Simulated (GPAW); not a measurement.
# A resonance of the F K edge of CaF2 (Fluorite, Fm-3m) against bond length

The cell was scaled uniformly, with the atoms at fixed fractional places, and the F K spectrum of atom 2 (4 Ca at 2.37 Å (tetrahedral, site symmetry -43m) at V × 1) was computed each time (GPAW, PBE, full core hole (charged cell), 12-atom cell with 5.5 Å between holes, 5×5×5 k points, dipole transitions, Gaussian full width 0.9 eV up to 4 eV, rising linearly to 3.5 eV at 25 eV). One of the maxima over 12 eV that can be followed through the series is drawn at random; its energy counts from each run's own zero, the lowest empty level, and is refined by a parabola through three grid points.

| volume | nearest distance R (Å) | maximum (eV) |
| --- | --- | --- |
| V × 0.94 | 2.317 | 18.48 |
| V × 0.97 | 2.341 | 18.19 |
| V × 1 | 2.365 | 17.91 |
| V × 1.03 | 2.389 | ? |
| V × 1.06 | 2.412 | 17.37 |

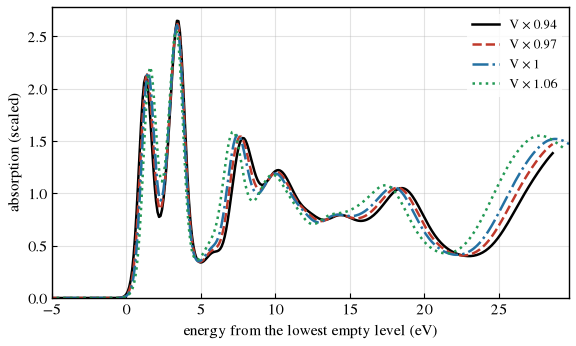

The spectra of the runs whose value is given.

Question: A scattering resonance should follow E = a + b/R². Fit this to the given rows and predict the maximum at V × 1.03.

With x = 1/R²: 0.18627, 0.18247, 0.17879 and 0.17189 Å⁻², mean 0.17985; the mean of E is 17.988 eV. Σ(x − x̄)(E − Ē) = 0.00869 and Σ(x − x̄)² = 0.0001126, so b = 77.2 eV Å² and a = 17.988 − 77.2 × 0.17985 = 4.10 eV. The line passes the given rows within 0.00 eV. At R = 2.389 Å, x = 0.17521 and E = 17.63 eV. The run gives 17.63 eV: the interpolation misses by -0.00 eV, against a total move of 1.11 eV over the series. The offset a shouldn't be read as the rule's energy origin: the zero itself moves with volume. Over so small a range of R any smooth trend fits this form. The holes are only 5.5 Å apart, so the shape is probably not converged with cell size; no larger cell was run here. The mesh is coarse (0.23 Å⁻¹ between points), so small maxima may be mesh ripples.

Measured cost of this study's runs, whether or not they are used above (GPAW, PBE, CaF2, cutoff 500 eV), all on 4 MPI ranks of Intel Xeon Platinum 8488C (Sapphire Rapids), shared host:

| run | atoms | k-mesh | spectrum's k-mesh | empty bands | core hole | wall time |
| --- | --- | --- | --- | --- | --- | --- |
| SCF | 3 | 8×8×8 | – | – | – | 5.2 s |
| core-level spectrum | 12 | 3×3×3 | 5×5×5 | 100 | FCH | 47 s |
| core-level spectrum | 12 | 3×3×3 | 5×5×5 | 94 | FCH | 40 s |
| core-level spectrum | 12 | 3×3×3 | 5×5×5 | 97 | FCH | 41 s |
| core-level spectrum | 12 | 3×3×3 | 5×5×5 | 103 | FCH | 48 s |
| core-level spectrum | 12 | 3×3×3 | 5×5×5 | 106 | FCH | 48 s |

[Hosts, paths, dates, database ids (printed as entryN), source tags and the programs' standing remarks are cut or masked in the printed files.]

[Lists of maxima count a maximum above −3 eV only where it reaches 4 % of the highest in the window and stands out from its surroundings by 2 % of it (1.5 % where it reaches 55 %); shoulders and weaker maxima are passed over, and of the rest the first, up to two pre-edge ones and the few strongest are named.]
